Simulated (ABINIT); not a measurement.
# ZrO₂: electron bands

ZrO₂ (space group Fm3̄m, No. 225), with a = 5.070 Å. These bands were calculated in ABINIT with the LDA functional (a plane-wave cutoff of 980 eV). Dots are the computed points. Zero is the top of the valence band.

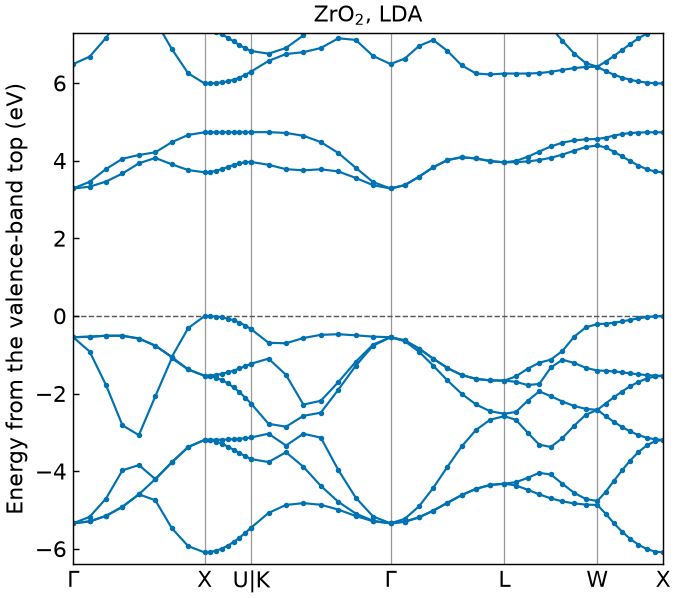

**Where on the path is the highest filled state?** At X.

**Where does the lowest empty state lie?** At Γ.

**Is the gap on this path direct, and how large is it?** Indirect, 3.29 eV; the smallest vertical gap is 3.70 eV.

Gaps from LDA tend to fall short of measured ones, often by a third or more.

Measured cost of this study's runs, whether or not they are used above (ABINIT, LDA, ZrO2, 3 atoms, cutoff 36 Ha), all on 1 thread of Arm Neoverse V2, shared host:

| run | k-mesh | wall time |
| --- | --- | --- |
| SCF | 8×8×8 | 33 s |
| bands | – | 25 s |

Each time is that of one step. Some steps read the files of earlier runs, which need not all be listed here.
